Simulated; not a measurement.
# Where the states of TiC lie

TiC in the cubic space group Fm3̄m, a = 4.319 Å. A PBEsol calculation by the program (a plane-wave cutoff of 420 eV and 18 × 18 × 18 k-points); the density of states was taken on 28 × 28 × 28 k-points. Zero is the Fermi level.

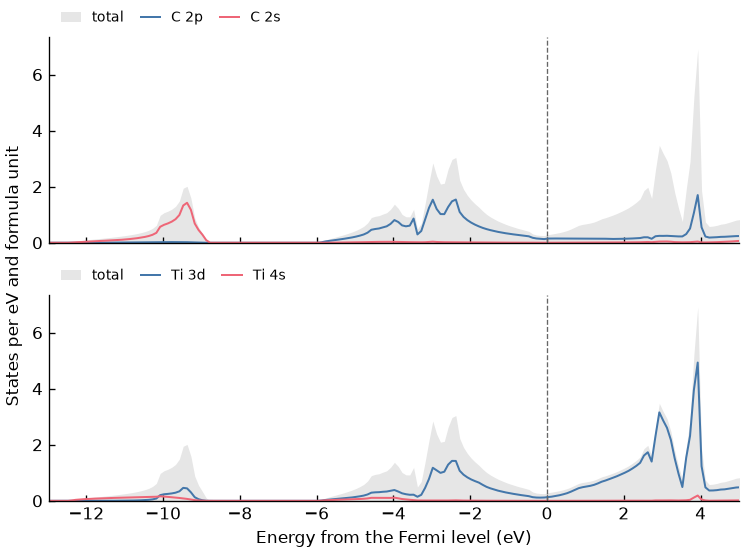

At the Fermi level the density of states is 0.28 states per eV and formula unit, a mix of C 2p (50 %) and Ti 3d (47 %). The Fermi level lies at a dip of the curve, which within 1.5 eV rises to 0.92 below and 0.86 above. From the Fermi level filled states run without a break down to −5.9 eV; the lowest 1 eV of this range is a mix of C 2p (49 %), Ti 3d (31 %) and Ti 4s (15 %).

Measured cost: 2.2 s on 4 threads of Arm Neoverse V2, shared host (SCF and DOS, PBEsol, TiC, 2 atoms, k-mesh 18×18×18, cutoff 420 eV, dense mesh 28×28×28).
